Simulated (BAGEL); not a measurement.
**C3H2N2 (malononitrile) at B3LYP/cc-pVDZ (density fitting with cc-pvqz-jkfit)**

What is the energy change on altering one bond length of C3H2N2 (malononitrile) at B3LYP/cc-pVDZ (density fitting with cc-pvqz-jkfit)? 

The results are computed with BAGEL 1.2.2.

1 further run of the same task is left out (set aside as unsound or not needed).

**Experimental background.**

NIST CCCBDB quotes, for the gas: dipole moment 3.73 D.

The runs below are set against these values where they give the same quantity.

## (1) The molecule

C3H2N2 has 7 atoms, charge 0, and is taken as a singlet. SMILES: `N#CCC#N`. Geometry: relaxed at PBE0-D4/def2-TZVP.

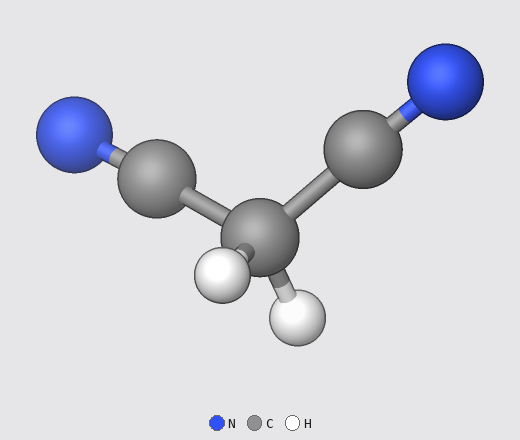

The structure, seen from a chosen angle (nitrogen blue, carbon grey, hydrogen white).

## (2) A single-point energy at B3LYP/cc-pVDZ (density fitting with cc-pvqz-jkfit)

Contents of dft.json:

```json
{ "bagel" : [

{
  "title" : "molecule",
  "basis" : "cc-pvdz.json",
  "df_basis" : "cc-pvqz-jkfit",
  "angstrom" : true,
  "geometry" : [
    { "atom" : "N", "xyz" : [   -0.585650,   -2.221530,    0.657900 ] },
    { "atom" : "C", "xyz" : [   -0.391150,   -1.105540,    0.475580 ] },
    { "atom" : "C", "xyz" : [   -0.162590,    0.319800,    0.272420 ] },
    { "atom" : "C", "xyz" : [    0.648110,    0.600020,   -0.906290 ] },
    { "atom" : "N", "xyz" : [    1.284310,    0.847250,   -1.828590 ] },
    { "atom" : "H", "xyz" : [    0.334090,    0.732850,    1.155760 ] },
    { "atom" : "H", "xyz" : [   -1.127130,    0.827150,    0.173200 ] }
  ]
},
{
  "title" : "ks",
  "xc_func" : "b3lyp"
},
{
  "title" : "print",
  "file" : "orbitals.molden",
  "orbitals" : true
}

]}
```

The basis set cc-pVDZ is read from a file made from the Basis Set Exchange's data (not shown).

Started as:

```bash
$ BAGEL_NUM_THREADS=1 BAGEL dft.json > dft.out
```

Log:

```text
* using 1 threads per process

  ===============================================================
  ===============================================================

  *** Geometry ***

  { "atom" : "N", "xyz" : [     -1.106718,     -4.198083,      1.243251 ] },
  { "atom" : "C", "xyz" : [     -0.739166,     -2.089168,      0.898716 ] },
  { "atom" : "C", "xyz" : [     -0.307251,      0.604334,      0.514799 ] },
  { "atom" : "C", "xyz" : [      1.224750,      1.133873,     -1.712640 ] },
  { "atom" : "N", "xyz" : [      2.426994,      1.601070,     -3.455534 ] },
  { "atom" : "H", "xyz" : [      0.631339,      1.384886,      2.184070 ] },
  { "atom" : "H", "xyz" : [     -2.129967,      1.563087,      0.327301 ] },

  Number of auxiliary basis functions:      632

  Since a DF basis is specified, we compute 2- and 3-index integrals:
    o Being stored without compression. Storage requirement is 0.032 GB

  Number of basis functions:       80
  Number of electrons      :       34

    * METHOD: MOLECULE                             0.39

  *** Kohn-Sham DFT ***

    * Removing 12634 points whose weight is below 1.00e-10
    * Grid points: 91708

  === Nuclear Repulsion ===
   125.4947724898

       - DIIS with orbital gradients will be used.

  === KS iteration (b3lyp / cc-pvdz.json) ===
      0       -197.96565577          0.12757516           0.28
      1       -198.46521145          0.17242121           0.27
      2       -190.68492126          0.18103144           0.27
      3       -223.82695171          0.05970892           0.27
      4       -224.59598395          0.03116818           0.27
      5       -224.70686122          0.02787378           0.27
      6       -224.79015200          0.02269123           0.27
      7       -224.96434808          0.00818134           0.27
      8       -224.98580401          0.00321441           0.27
      9       -224.99004189          0.00158480           0.27
     10       -224.99109903          0.00050409           0.27
     11       -224.99120275          0.00013243           0.27
     12       -224.99120926          0.00006433           0.27
     13       -224.99121074          0.00000605           0.27
     14       -224.99121075          0.00000158           0.27
     15       -224.99121076          0.00000071           0.27
     16       -224.99121076          0.00000026           0.27
     17       -224.99121076          0.00000010           0.27
     18       -224.99121076          0.00000003           0.27
     19       -224.99121076          0.00000000           0.27
    * SCF iteration converged.

    * Permanent dipole moment:
           (    0.511684,    -1.006480,    -0.857381) a.u.

    * METHOD: KS                                   5.89

    * METHOD: PRINT                                0.02

  ===============================================================
```

It took 6.6 s on 1 thread of Arm Neoverse V1, shared host; peak memory 0.35 GiB.

## (3) The distorted shape at the same level

Contents of input.json:

```json
{ "bagel" : [

{
  "title" : "molecule",
  "basis" : "cc-pvdz.json",
  "df_basis" : "cc-pvqz-jkfit",
  "angstrom" : "true",
  "geometry" : [
    { "atom" : "N", "xyz" : [   -0.991019,   -2.361647,    1.247282 ] },
    { "atom" : "C", "xyz" : [   -0.796519,   -1.245657,    1.064962 ] },
    { "atom" : "C", "xyz" : [   -0.567959,    0.179683,    0.861802 ] },
    { "atom" : "C", "xyz" : [    0.648110,    0.600020,   -0.906290 ] },
    { "atom" : "N", "xyz" : [    1.284310,    0.847250,   -1.828590 ] },
    { "atom" : "H", "xyz" : [   -0.071279,    0.592733,    1.745142 ] },
    { "atom" : "H", "xyz" : [   -1.532499,    0.687033,    0.762582 ] }
  ]
},
{ "title" : "ks", "xc_func" : "b3lyp" },
{ "title" : "print", "file" : "orbitals.molden", "orbitals" : "true" }

]}
```

The basis set cc-pVDZ is read from a file made from the Basis Set Exchange's data (not shown).

Started as:

```bash
$ BAGEL_NUM_THREADS=1 BAGEL input.json > input.out
```

Log:

```text
* using 1 threads per process

  ===============================================================
  ===============================================================

  *** Geometry ***

  { "atom" : "N", "xyz" : [     -1.872754,     -4.462866,      2.357021 ] },
  { "atom" : "C", "xyz" : [     -1.505203,     -2.353951,      2.012487 ] },
  { "atom" : "C", "xyz" : [     -1.073287,      0.339552,      1.628570 ] },
  { "atom" : "C", "xyz" : [      1.224750,      1.133873,     -1.712640 ] },
  { "atom" : "N", "xyz" : [      2.426994,      1.601070,     -3.455534 ] },
  { "atom" : "H", "xyz" : [     -0.134698,      1.120103,      3.297840 ] },
  { "atom" : "H", "xyz" : [     -2.896003,      1.298304,      1.441071 ] },

  Number of auxiliary basis functions:      632

  Since a DF basis is specified, we compute 2- and 3-index integrals:
    o Being stored without compression. Storage requirement is 0.032 GB

  Number of basis functions:       80
  Number of electrons      :       34

    * METHOD: MOLECULE                             0.40

  *** Kohn-Sham DFT ***

    * Removing 11538 points whose weight is below 1.00e-10
    * Grid points: 92804

  === Nuclear Repulsion ===
   113.7997893618

       - DIIS with orbital gradients will be used.

  === KS iteration (b3lyp / cc-pvdz.json) ===
      0       -192.73362288          0.11095029           0.28
      1       -152.09937693          0.09550101           0.28
      2       -170.88757595          0.16141767           0.28
      3       -182.33867919          0.11324486           0.28
      4       -194.18891826          0.09094697           0.28
      5       -204.23189800          0.11101701           0.28
      6       -193.76279804          0.10158530           0.28
      7       -129.61126908          0.13760996           0.28
      8       -212.98724774          0.10740926           0.28
      9       -223.44494918          0.05458559           0.28
     10       -212.06778176          0.09126184           0.28
     11       -224.62144211          0.01875431           0.28
     12       -224.49245926          0.02534097           0.28
     13       -224.87497133          0.00453527           0.28
     14       -224.88760754          0.00192407           0.28
     15       -224.88802354          0.00177928           0.28
     16       -224.88931922          0.00044971           0.28
     17       -224.88940343          0.00008696           0.28
     18       -224.88940673          0.00000884           0.28
     19       -224.88940675          0.00000481           0.28
     20       -224.88940675          0.00000489           0.28
     21       -224.88940676          0.00000263           0.28
     22       -224.88940677          0.00000072           0.28
     23       -224.88940677          0.00000019           0.28
     24       -224.88940677          0.00000011           0.28
     25       -224.88940677          0.00000003           0.28
     26       -224.88940677          0.00000001           0.28
    * SCF iteration converged.

    * Permanent dipole moment:
           (    0.779530,    -0.742989,    -1.230436) a.u.

    * METHOD: KS                                   7.99

    * METHOD: PRINT                                0.02

  ===============================================================
```

Wall time 8.7 s (1 thread of Arm Neoverse V1, shared host); peak memory 0.36 GiB.

## (4) Results

Level: B3LYP/cc-pVDZ (density fitting with cc-pvqz-jkfit).

```
                                                         quantity          value
                                        first shape: total energy  -224.99121 Eh
                                       first shape: dipole moment         3.60 D
                                         first shape: HOMO energy       -9.59 eV
                                         first shape: LUMO energy       -0.39 eV
                                       first shape: HOMO–LUMO gap        9.20 eV
                                    distorted shape: total energy  -224.88941 Eh
                                   distorted shape: dipole moment         4.16 D
                                     distorted shape: HOMO energy       -9.61 eV
                                     distorted shape: LUMO energy       -4.15 eV
                                   distorted shape: HOMO–LUMO gap        5.47 eV
energy change with the C3–C4 bond stretched from 1.458 to 2.187 Å       2.770 eV
```

What this shows: With the C3–C4 bond stretched from 1.458 to 2.187 Å the energy rises by 2.77 eV (267 kJ/mol). The first shape isn't relaxed at this level, so the change isn't measured from a minimum. Experiment gives 3.73 D for the dipole moment (NIST CCCBDB), so the computed value is 0.13 D (3 %) too low.
